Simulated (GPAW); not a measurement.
# Near-edge structure at the S K edge of MoS2 (R3m), part 2 of 4

How does the S K edge of MoS2 (R3m) move when the bonds are compressed or stretched?

GPAW 26.7.0; X-ray absorption from dipole matrix elements to empty bands, plane-wave PAW PBE.

So far. Step 2 (The field without a hole): The mesh shows a gap of 0.92 eV, so the hole is first treated in a charged cell, without the excited electron.

## Step 4: Spectrum with FCH, S atom 2

The holes are 5.5 Å apart. In GPAW the data set carries the hole's charge, so charge=0 means a charged cell and charge=-1 a neutral one. The excited electron is left out and a uniform background balances the charge. After the field has converged, empty bands are computed with the density fixed and the dipole matrix elements are summed.

The absorber has 3 Mo at 2.39 Å (pyramidal, site symmetry 3m).

The input, xas.py:

```python
import numpy as np
from ase import Atoms
from ase.parallel import parprint, paropen
from gpaw import GPAW, PW, FermiDirac, Mixer, MixerDif, setup_paths
from gpaw.test import gen
setup_paths.insert(0, '.')
gen('S', name='fch1s', xcname='PBE', corehole=(1, 0, 1), write_xml=True)
from gpaw.mpi import world
world.barrier()

atoms = Atoms('Mo3S6',
    cell=[[0, 5.47328055, 0],
     [4.74, 2.73664028, 0],
     [-1.58, -0.91221343, -6.15]],
    scaled_positions=[[0, 0, 0],
     [0.33333333, 0.33333333, 0],
     [0.66666667, 0.66666667, 0],
     [0, 0.583, 0.749],
     [0.33333333, 0.91633333, 0.749],
     [0.66666667, 0.24966667, 0.749],
     [0, 0.75, 0.25],
     [0.33333333, 0.08333333, 0.25],
     [0.66666667, 0.41666667, 0.25]],
    pbc=True)
atoms.calc = calc = GPAW(legacy_gpaw=True, mode=PW(430, force_complex_dtype=True), xc='PBE', setups={3: 'fch1s'},
    kpts={'size': (4, 4, 3), 'gamma': True}, occupations=FermiDirac(0.02),
    charge=0, mixer=Mixer(0.1, 5, 50), maxiter=150,
    convergence={'density': 0.0001, 'eigenstates': 1e-6}, txt='scf.txt')
energy = atoms.get_potential_energy() + calc.get_reference_energy()
ef = calc.get_fermi_level()
out = dict(energy=energy, fermi=ef, forces=atoms.get_forces().tolist())
parprint(f'all-electron energy {energy:.4f} eV, Fermi level {ef:.4f} eV')
ev = np.array([[calc.get_eigenvalues(k, s) for k in range(len(calc.get_ibz_k_points()))] for s in range(calc.get_number_of_spins())])
out['homo'], out['lumo'], out['counts'] = ev[ev < ef].max(), ev[ev > ef].min(), sorted(set((ev < ef).sum((0, 2)).tolist()))
out['filled'] = (ev[:, 0] < ef).sum(1).tolist()

from ase.units import Ha
from gpaw.xas import dipole_matrix_elements
nb = int(calc.get_number_of_electrons() / 2) + 113
top, nb = nb, nb + 8 + nb // 12
nscf = calc.fixed_density(kpts={'size': (5, 5, 4), 'gamma': True}, nbands=nb,
    convergence={'bands': top, 'eigenstates': 5e-3}, maxiter=60, txt='nscf.txt')
cell = atoms.cell.array
ops = [cell.T @ U.T @ np.linalg.inv(cell.T) for U in nscf.wfs.kd.symmetry.op_scc]
filled = [39]  # bands filled in the ground state, by spin
E = np.arange(-6, 34, 0.1)
fwhm = np.interp(E, [4, 25], [0.9, 3.5])
Y, X, zero, highest = 0, 0, 1e9, 1e9
for spin in range(nscf.get_number_of_spins()):
    wfs = nscf.wfs
    mine = wfs.bd.get_slice()  # this rank's bands
    A = dipole_matrix_elements(wfs.setups[3])
    eps = np.zeros((wfs.kd.nibzkpts, nb))
    d = np.zeros((3, A.shape[1], wfs.kd.nibzkpts, nb), complex)
    for kpt in wfs.kpt_u:
        if kpt.s == spin and 3 in kpt.P_ani:
            eps[kpt.k, mine] = kpt.eps_n * Ha
            d[:, :, kpt.k, mine] = (kpt.weight * wfs.nspins / 2) ** 0.5 * np.inner(A, kpt.P_ani[3])
    world.sum(eps)
    world.sum(d)
    T = np.einsum('amkn,bmkn->abkn', d, d.conj()).real
    T = sum(np.einsum('ai,ijkn,bj->abkn', R, T, R) for R in ops) / len(ops)
    empty = np.ones_like(eps, bool) & (np.arange(nb) >= filled[spin])
    zero, highest = min(zero, eps[empty].min()), min(highest, eps[:, top - 1].min())
    lines = [(eps, T, empty)] if spin == 0 else lines + [(eps, T, empty)]
for eps, T, empty in lines:
    f = np.einsum('aakn->akn', T).reshape(3, -1)
    x = eps.ravel() - zero
    w = np.interp(x, E, fwhm) / 2.35482
    g = np.exp(-0.5 * ((E[:, None] - x) / w) ** 2) / (w * (2 * np.pi) ** 0.5)
    Y = Y + (f * empty.ravel()) @ g.T
    X = X + (f * ~empty.ravel()) @ g.T
out.update(E=E.round(2).tolist(), xas=Y.tolist(), xes=X.tolist(), zero=zero, valid=highest - zero, nk=len(eps), nb=nb)
for i in range(0, len(E), 10):
    parprint(f'{E[i]:7.2f}', *(f'{v:10.3e}' for v in Y[:, i]))
import json
with paropen('out.json', 'w') as f:
    json.dump(out, f)
```

On the command line:

```sh
OMP_NUM_THREADS=1 mpirun -n 4 gpaw python xas.py
```

Numbers of over 12 decimals in the logs are rounded to 6 here.

Log:

```text
Input parameters:
  convergence: {density: 0.0001,
                eigenstates: 1e-06}
  kpts: {gamma: True,
         size: (4, 4, 3)}
  maxiter: 150
  mixer: {backend: pulay,
          beta: 0.1,
          method: separate,
          nmaxold: 5,
          weight: 50}
  mode: {ecut: 430.0,
         force_complex_dtype: True,
         name: pw}
  occupations: {fixmagmom: False,
                name: fermi-dirac,
                width: 0.02}
  setups: {3: fch1s}
  xc: PBE

Initialize ...

[... PAW data sets ...]

Reference energy: -393053.791451  # eV

Spin-paired calculation

[... convergence settings ...]
Symmetries present (total): 1
  [... symmetry matrices ...]

48 k-points: 4 x 4 x 3 Monkhorst-Pack grid + [1/8,1/8,0.000000]
26 k-points in the irreducible part of the Brillouin zone
       k-points in crystal coordinates                weights
   0:     0.00000000    0.00000000    0.00000000          1/48
   1:     0.00000000    0.00000000    0.33333333          2/48
   2:     0.00000000    0.25000000   -0.33333333          2/48
   3:     0.00000000    0.25000000    0.00000000          2/48
   4:     0.00000000    0.25000000    0.33333333          2/48
   5:     0.00000000    0.50000000    0.00000000          1/48
   6:     0.00000000    0.50000000    0.33333333          2/48
   7:     0.25000000   -0.25000000   -0.33333333          2/48
   8:     0.25000000   -0.25000000    0.00000000          2/48
   9:     0.25000000   -0.25000000    0.33333333          2/48
          ...
  25:     0.50000000    0.50000000    0.33333333          2/48

Wave functions: Plane wave expansion
  Cutoff energy: 430.000 eV
  Number of coefficients (min, max): 3216, 3242
  Pulay-stress correction: 0.000000 eV/Ang^3 (de/decut=0.000000)
  Using FFTW library
  Wavefunction extrapolation:
    Improved wavefunction reuse through dual PAW basis

Occupation numbers: Fermi-Dirac:
  width: 0.0200  # eV

Eigensolver
   Davidson(niter=2)

Densities:
  Coarse grid: 27*27*32 grid
  Fine grid: 54*54*64 grid
  Total Charge: 1.000000

Density mixing:
  Method: separate
  Backend: pulay
  Linear mixing parameter: 0.1
  old densities: 5
  Width of damping distribution: 1.1
  Damping of long wavelength oscillations: 50

[... Hamiltonian set-up ...]
Number of atoms: 9
Number of atomic orbitals: 63
Number of bands in calculation: 51
Number of valence electrons: 78
Bands to converge: occupied

... initialized

Initializing position-dependent things.

Density initialized from atomic densities
Creating initial wave functions:
  51 bands from LCAO basis set

                   Mo

             Mo
       Mo
        S       S

          S       S

            S

Atomic positions and initial magnetic moments

Positions:
   0 Mo     0.000000    0.000000    0.000000    ( 0.0000,  0.0000,  0.0000)
   1 Mo     1.580000    2.736640    0.000000    ( 0.0000,  0.0000,  0.0000)
   2 Mo     3.160000    5.473281    0.000000    ( 0.0000,  0.0000,  0.0000)
   3 S      1.580000    0.912213   -4.606350    ( 0.0000,  0.0000,  0.0000)
   4 S      3.160000    3.648854   -4.606350    ( 0.0000,  0.0000,  0.0000)
   5 S      0.000000    3.648854   -4.606350    ( 0.0000,  0.0000,  0.0000)
   6 S      3.160000    1.824427   -1.537500    ( 0.0000,  0.0000,  0.0000)
   7 S     -0.000000    1.824427   -1.537500    ( 0.0000,  0.0000,  0.0000)
   8 S      1.580000    4.561067   -1.537500    ( 0.0000,  0.0000,  0.0000)

Unit cell:
           periodic     x           y           z      points  spacing
  1. axis:    yes    0.000000    5.473281    0.000000    27     0.1756
  2. axis:    yes    4.740000    2.736640    0.000000    27     0.1700
  3. axis:    yes   -1.580000   -0.912213   -6.150000    32     0.1922

  Lengths:   5.473281   5.473281   6.414907
  Angles:  106.523241  98.175294  60.000000

Effective grid spacing dv^(1/3) = 0.1898

iter:   1   -92.929408
iter:   2   -89.320032   -0.64  -1.10
iter:   3   -86.322671   -0.75  -1.19
iter:   4   -86.055517   -1.66  -1.34
iter:   5   -85.705604   -1.42  -1.45
iter:   6   -85.683547   -2.34  -1.71
iter:   7   -85.683294c  -2.72  -1.92
iter:   8   -85.673977c  -3.14  -2.15
iter:   9   -85.672374c  -3.82  -2.66
iter:  10   -85.671803c  -4.45  -2.76
iter:  11   -85.671476c  -4.22  -2.84
iter:  12   -85.671442c  -5.21  -3.24
iter:  13   -85.671405c  -5.47  -3.31
iter:  14   -85.671401c  -5.82  -3.48
iter:  15   -85.671398c  -6.36c -3.79
iter:  16   -85.671398c  -7.02c -4.03c

Converged after 16 iterations.

Dipole moment: (0.006998, 0.004041, -0.121542) |e|*Ang

Energy contributions relative to reference atoms: (reference = -393053.791451)

Kinetic:        -21.898158
Potential:      -17.997822
External:        +0.000000
XC:             -45.044314
Entropy (-ST):   -0.000000
Local:           -0.731104
SIC:             +0.000000
--------------------------
Free energy:    -85.671398
Extrapolated:   -85.671398

Showing only first 2 kpts
 Kpt  Band  Eigenvalues  Occupancy
  0    37      7.39721    2.00000
  0    38      7.40604    2.00000
  0    39      9.05021    0.00000
  0    40      9.05085    0.00000

  1    37      7.40599    2.00000
  1    38      8.03050    2.00000
  1    39      9.05140    0.00000
[...]
Fermi level: 8.53967

Gap: 1.020 eV
Transition (v -> c):
  (s=0, k=1, n=38, [0.00, 0.00, 0.33]) -> (s=0, k=0, n=39, [0.00, 0.00, 0.00])
Direct/indirect transitions are different
Direct gap: 1.021 eV
Transition at: (s=0, k=1, n=38, [0.00, 0.00, 0.33])

Forces in eV/Ang:
  0 Mo    0.49897    0.28808   -0.03023
  1 Mo   -0.50515    0.29805   -0.03301
  2 Mo    0.00554   -0.58647   -0.03300
  3 S     0.00087    0.00051    1.16491
  4 S    -0.00163    0.00002    0.32522
  5 S    -0.00080   -0.00143    0.32522
  6 S     0.00550    0.00317   -0.57367
  7 S    -0.00444    0.00359   -0.59640
  8 S     0.00089   -0.00564   -0.59640
Scalar-relativistic atomic PBE calculation for S (Sulfur, Z=16)
Core hole in 1s state (1s occupation: 1.0)
450 radial gridpoints.
|------------------------------------------------|
|------------------------------------------------|
[... the atom generator's iteration count ...]

Energy contributions:
-------------------------
Kinetic:     +308.185547
XC:           -20.950884
Potential:   -594.586668
-------------------------
Total:       -307.352006

state      eigenvalue         ekin         rmax
-----------------------------------------------
1s^1.0 :   -94.934283   126.064227        0.062
2s^2.0 :    -9.388817    20.721762        0.372
2p^6.0 :    -7.534702    20.423216        0.303
3s^2.0 :    -1.143740     3.483173        1.293
3p^4.0 :    -0.718992     2.793039        1.390
-----------------------------------------------
(units: Bohr and Hartree)

Generating PAW setup
Kinetic energy of the core from tauc = 290.824512
Cutoffs:
rc(s)=1.840
rc(p)=1.850
rc(d)=1.700
rc(vbar)=1.720
rc(comp)=1.430
rc(nct)=1.850

Kinetic energy of the core states: 290.047046
Charge: 1.0
Core electrons: 9.0
Valence electrons: 6.0
Pseudo-core charge: 0.024184
Shape function alpha=4.890
Pseudo-electron charge 6.375793
state    eigenvalue         norm
--------------------------------
3s(2) :    -1.143740     1.241181
*s    :    -0.143740
3p(4) :    -0.718992     0.967312
*p    :     0.281008
*d    :     0.000000
--------------------------------

Diagonalizing with gridspacing h=0.050

state   all-electron     PAW
-------------------------------
3s:      -1.143740    -1.144551
3p:      -0.718992    -0.719674
*d:                   -0.150764
*f:                   -0.016520
-------------------------------
all-electron energy -393139.4628 eV, Fermi level 8.5397 eV
[...]
31.00  2.024e-06  2.024e-06  2.080e-06
  32.00  1.932e-06  1.932e-06  2.159e-06
  33.00  1.894e-06  1.890e-06  2.424e-06
```

Wall time 80 s (4 MPI ranks of INTEL XEON PLATINUM 8581C at 2.30GHz (Emerald Rapids), shared host); peak memory 0.47 GiB; 5.3 min of CPU time.

The S K spectrum, S atom 2, full core hole (charged cell) (energy from the lowest empty level; intensity scaled to a mean of 1 over the first 20 eV; polarised curves are means over the symmetry-equivalent atoms):

| E (eV) | isotropic | ε ⊥ c | ε ∥ c |
| --- | --- | --- | --- |
| -2.0 | 0.00 | 0.00 | 0.00 |
| -0.5 | 0.20 | 0.27 | 0.06 |
| 1.0 | 2.83 | 3.07 | 2.36 |
| 2.5 | 1.34 | 1.25 | 1.51 |
| 4.0 | 0.02 | 0.01 | 0.04 |
| 5.5 | 0.31 | 0.19 | 0.56 |
| 7.0 | 0.91 | 0.75 | 1.24 |
| 8.5 | 1.04 | 0.93 | 1.24 |
| 10.0 | 1.20 | 1.31 | 0.96 |
| 11.5 | 1.14 | 1.21 | 1.01 |
| 13.0 | 0.94 | 1.00 | 0.80 |
| 14.5 | 0.77 | 0.75 | 0.81 |
| 16.0 | 0.68 | 0.63 | 0.79 |
| 17.5 | 0.85 | 0.87 | 0.81 |
| 19.0 | 1.12 | 1.17 | 1.04 |
| 20.5 | 1.15 | 1.13 | 1.20 |
| 22.0 | 1.07 | 1.12 | 0.99 |
| 23.5 | 0.95 | 1.04 | 0.76 |
| 25.0 | 0.81 | 0.85 | 0.74 |
| 26.5 | 0.79 | 0.78 | 0.82 |
| 28.0 | 0.84 | 0.82 | 0.88 |
| 29.5 | 0.86 | 0.86 | 0.87 |
| 31.0 | 0.83 | 0.83 | 0.85 |

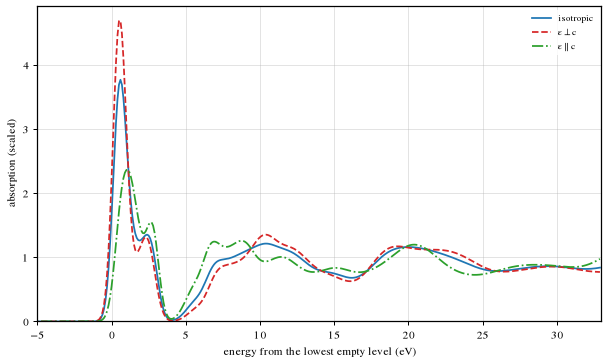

The S K edge, S atom 2, full core hole (charged cell): main maxima at 0.6, 2.4 and 10.4 eV.

Main maxima below 24 eV (height): 0.6 eV (3.77), 2.4 eV (1.35), 10.4 eV (1.21) and 20.0 eV (1.16). A K edge sees empty p states; the first features are S p mixed into the empty d states of the Mo neighbours, and the broad ones above probably into the cations' higher empty bands.

The hole costs E(hole) − E(ground) = 2474.56 eV, and the lowest empty level of the hole cell on the spectrum's mesh lies at 9.05 eV, which puts the zero at 2483.61 eV. One term is added: -16.94 eV, since the hole is spin-paired here and a spin-polarised one costs that much less in the free atom (computed apart). The photon energy is then 2466.67 eV. The functional and the charged cell's background leave an error of a few eV in such absolute values.

## Step 5: Reference energy of the supercell

The cell changes for the next run, so it gets a reference energy of its own.

The cell differs from the one that the last finished run ended in (a 5.473 → 5.362 Å, b 5.473 → 5.362 Å, c 6.415 → 6.284 Å).

The input, scf.py:

```python
import numpy as np
from ase import Atoms
from ase.parallel import parprint, paropen
from gpaw import GPAW, PW, FermiDirac, Mixer, MixerDif, setup_paths
from gpaw.test import gen
setup_paths.insert(0, '.')
gen('S', name='nch1s', xcname='PBE', corehole=(1, 0, 0), write_xml=True)
from gpaw.mpi import world
world.barrier()

atoms = Atoms('Mo3S6',
    cell=[[0, 5.3615496, 0],
     [4.64323816, 2.6807748, 0],
     [-1.54774605, -0.8935916, -6.02445457]],
    scaled_positions=[[0, 0, 0],
     [0.33333333, 0.33333333, 0],
     [0.66666667, 0.66666667, 0],
     [0, 0.583, 0.749],
     [0.33333333, 0.91633333, 0.749],
     [0.66666667, 0.24966667, 0.749],
     [0, 0.75, 0.25],
     [0.33333333, 0.08333333, 0.25],
     [0.66666667, 0.41666667, 0.25]],
    pbc=True)
atoms.calc = calc = GPAW(legacy_gpaw=True, mode=PW(430, force_complex_dtype=True), xc='PBE', setups={3: 'nch1s'},
    kpts={'size': (4, 4, 3), 'gamma': True}, occupations=FermiDirac(0.02),
    charge=0, mixer=Mixer(0.1, 5, 50), maxiter=150,
    convergence={'density': 0.0001, 'eigenstates': 1e-6}, txt='scf.txt')
energy = atoms.get_potential_energy() + calc.get_reference_energy()
ef = calc.get_fermi_level()
out = dict(energy=energy, fermi=ef, forces=atoms.get_forces().tolist())
parprint(f'all-electron energy {energy:.4f} eV, Fermi level {ef:.4f} eV')
ev = np.array([[calc.get_eigenvalues(k, s) for k in range(len(calc.get_ibz_k_points()))] for s in range(calc.get_number_of_spins())])
out['homo'], out['lumo'], out['counts'] = ev[ev < ef].max(), ev[ev > ef].min(), sorted(set((ev < ef).sum((0, 2)).tolist()))
out['filled'] = (ev[:, 0] < ef).sum(1).tolist()
import json
with paropen('out.json', 'w') as f:
    json.dump(out, f)
```

On the command line:

```sh
OMP_NUM_THREADS=1 mpirun -n 4 gpaw python scf.py
```

Log:

```text
Input parameters:
  convergence: {density: 0.0001,
                eigenstates: 1e-06}
  kpts: {gamma: True,
         size: (4, 4, 3)}
  maxiter: 150
  mixer: {backend: pulay,
          beta: 0.1,
          method: separate,
          nmaxold: 5,
          weight: 50}
  mode: {ecut: 430.0,
         force_complex_dtype: True,
         name: pw}
  occupations: {fixmagmom: False,
                name: fermi-dirac,
[...]
3s(2) :    -0.634076     1.192540
*s    :     0.365924
3p(4) :    -0.257545     0.999977
*p    :     0.742455
*d    :     0.000000
--------------------------------

Diagonalizing with gridspacing h=0.050

state   all-electron     PAW
-------------------------------
3s:      -0.634076    -0.634693
3p:      -0.257545    -0.257957
*d:                    0.042231
*f:                    0.074234
-------------------------------
all-electron energy -395613.3699 eV, Fermi level 9.5938 eV
[key lines of the parts left out:]
Converged after 15 iterations.
Dipole moment: (-0.015754, -0.009096, 0.018201) |e|*Ang
Free energy:    -65.432331
Fermi level: 9.59382
```

Wall time 18 s (4 MPI ranks); peak memory 0.25 GiB.

Reference energy: -395613.370 eV with the cores included.

## Step 6: Spectrum with FCH, S atom 2

Shorter bonds are expected to push antibonding states and scattering resonances up, and longer ones down; the cell is scaled to test that.

Changed against the first core-hole run: volume scale from 1 to 0.94.

Edit xas.py of step 4 so:

```diff
@@ -11,5 +11,5 @@
 atoms = Atoms('Mo3S6',
-    cell=[[0, 5.47328055, 0],
-     [4.74, 2.73664028, 0],
-     [-1.58, -0.91221343, -6.15]],
+    cell=[[0, 5.3615496, 0],
+     [4.64323816, 2.6807748, 0],
+     [-1.54774605, -0.8935916, -6.02445457]],
     scaled_positions=[[0, 0, 0],
@@ -38,3 +38,3 @@
 from gpaw.xas import dipole_matrix_elements
-nb = int(calc.get_number_of_electrons() / 2) + 113
+nb = int(calc.get_number_of_electrons() / 2) + 107
 top, nb = nb, nb + 8 + nb // 12
```

On the command line:

```sh
OMP_NUM_THREADS=1 mpirun -n 4 gpaw python xas.py
```

Log:

```text
Input parameters:
  convergence: {density: 0.0001,
                eigenstates: 1e-06}
  kpts: {gamma: True,
         size: (4, 4, 3)}
  maxiter: 150
  mixer: {backend: pulay,
          beta: 0.1,
          method: separate,
          nmaxold: 5,
          weight: 50}
  mode: {ecut: 430.0,
         force_complex_dtype: True,
         name: pw}
  occupations: {fixmagmom: False,
                name: fermi-dirac,
[...]
*p    :     0.281008
*d    :     0.000000
--------------------------------

Diagonalizing with gridspacing h=0.050

state   all-electron     PAW
-------------------------------
3s:      -1.143740    -1.144551
3p:      -0.718992    -0.719674
*d:                   -0.150764
*f:                   -0.016520
-------------------------------
all-electron energy -393139.6269 eV, Fermi level 9.4713 eV
[...]
32.00  2.054e-06  2.052e-06  2.089e-06
  33.00  1.950e-06  1.951e-06  2.127e-06
[key lines of the parts left out:]
Converged after 16 iterations.
Dipole moment: (0.008999, 0.005196, -0.105100) |e|*Ang
Free energy:    -85.835436
Fermi level: 9.47134
```

Wall time 74 s (4 MPI ranks); peak memory 0.45 GiB.

| E (eV) | first run | this run |
| --- | --- | --- |
| -2.0 | 0.00 | 0.00 |
| -1.0 | 0.01 | 0.01 |
| 0.0 | 1.65 | 1.47 |
| 1.0 | 2.83 | 3.06 |
| 2.0 | 1.27 | 1.18 |
| 3.0 | 0.83 | 1.12 |
| 4.0 | 0.02 | 0.07 |
| 5.0 | 0.17 | 0.14 |
| 6.0 | 0.46 | 0.40 |
| 7.0 | 0.91 | 0.85 |
| 8.0 | 0.99 | 0.99 |
| 9.0 | 1.09 | 1.06 |
| 10.0 | 1.20 | 1.19 |
| 11.0 | 1.18 | 1.17 |
| 12.0 | 1.10 | 1.09 |
| 13.0 | 0.94 | 0.97 |
| 14.0 | 0.80 | 0.81 |
| 15.0 | 0.75 | 0.76 |
| 16.0 | 0.68 | 0.72 |
| 17.0 | 0.75 | 0.71 |
| 18.0 | 0.97 | 0.88 |
| 19.0 | 1.12 | 1.09 |
| 20.0 | 1.16 | 1.19 |
| 21.0 | 1.13 | 1.19 |
| 22.0 | 1.07 | 1.14 |
| 23.0 | 0.99 | 1.07 |
| 24.0 | 0.90 | 0.98 |
| 25.0 | 0.81 | 0.88 |
| 26.0 | 0.79 | 0.80 |
| 27.0 | 0.81 | 0.78 |
| 28.0 | 0.84 | 0.80 |
| 29.0 | 0.86 | 0.83 |
| 30.0 | 0.86 | 0.86 |
| 31.0 | 0.83 | 0.86 |
| 32.0 | 0.82 | 0.84 |

Against the first run the r.m.s. difference is 7 %. The highest intensity below 16 eV goes from 0.6 eV (3.77) to 0.7 eV (3.72).

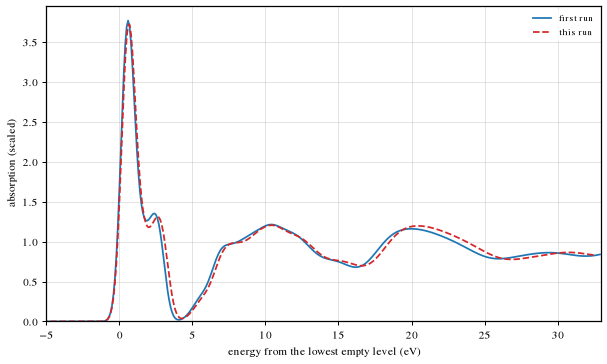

The effect of the change (volume scale from 1 to 0.94).

The photon energy of the zero moves by +0.13 eV.

## Step 7: Supercell without a hole, the energy reference

The cell changes for the next run, so it gets a reference energy of its own.

The cell differs from the one that the last finished run ended in (a 5.362 → 5.418 Å, b 5.362 → 5.418 Å, c 6.284 → 6.350 Å).

Edit scf.py of step 5 so:

```diff
@@ -11,5 +11,5 @@
 atoms = Atoms('Mo3S6',
-    cell=[[0, 5.3615496, 0],
-     [4.64323816, 2.6807748, 0],
-     [-1.54774605, -0.8935916, -6.02445457]],
+    cell=[[0, 5.41799111, 0],
+     [4.69211794, 2.70899555, 0],
+     [-1.56403931, -0.90299852, -6.08787454]],
     scaled_positions=[[0, 0, 0],
```

On the command line:

```sh
OMP_NUM_THREADS=1 mpirun -n 4 gpaw python scf.py
```

Log:

```text
Input parameters:
  convergence: {density: 0.0001,
                eigenstates: 1e-06}
  kpts: {gamma: True,
         size: (4, 4, 3)}
  maxiter: 150
  mixer: {backend: pulay,
          beta: 0.1,
          method: separate,
          nmaxold: 5,
          weight: 50}
  mode: {ecut: 430.0,
         force_complex_dtype: True,
         name: pw}
  occupations: {fixmagmom: False,
                name: fermi-dirac,
[...]
3s(2) :    -0.634076     1.192540
*s    :     0.365924
3p(4) :    -0.257545     0.999977
*p    :     0.742455
*d    :     0.000000
--------------------------------

Diagonalizing with gridspacing h=0.050

state   all-electron     PAW
-------------------------------
3s:      -0.634076    -0.634693
3p:      -0.257545    -0.257957
*d:                    0.042231
*f:                    0.074234
-------------------------------
all-electron energy -395613.7809 eV, Fermi level 9.1051 eV
[key lines of the parts left out:]
Converged after 15 iterations.
Dipole moment: (-0.016641, -0.009608, 0.017348) |e|*Ang
Free energy:    -65.843305
Fermi level: 9.10511
```

Wall time 18 s (4 MPI ranks); peak memory 0.25 GiB; 73 s of CPU time.

Reference energy: -395613.781 eV with the cores included.

(Part 2 of 4 ends here.)

[Banner, clock and machine lines of the logs are left out without a mark of their own.]

[Logs are printed without paths, hosts, clocks, repeated set-up lines and the standing remarks that a program may print on its own settings, such as how far it seeks lower states.]

[Hosts, paths, dates, database ids (printed as entryN), source tags and the programs' standing remarks are cut or masked in the printed files.]

[Lists of maxima count a maximum above −3 eV only where it reaches 4 % of the highest in the window and stands out from its surroundings by 2 % of it (1.5 % where it reaches 55 %); shoulders and weaker maxima are passed over, and of the rest the first, up to two pre-edge ones and the few strongest are named.]
